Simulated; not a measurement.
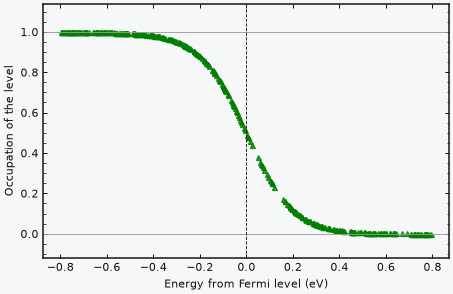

Occupations of the one-electron levels of the k mesh against their energy, from a run on Cu, space group Cmcm (No. 63), 2 atoms in the cell, with the program.

> Name the smearing function and its width.

Fermi-Dirac smearing with a width of 0.1 eV. The occupations stay between 0 and 1 and have long exponential tails; the slope at the Fermi level is 1/(4 × width).

Cost: the run behind this (2 atoms in its input) took 14 min of wall time on one thread of Arm Neoverse V1. The host was shared, so the time is rough. The program was a development build.
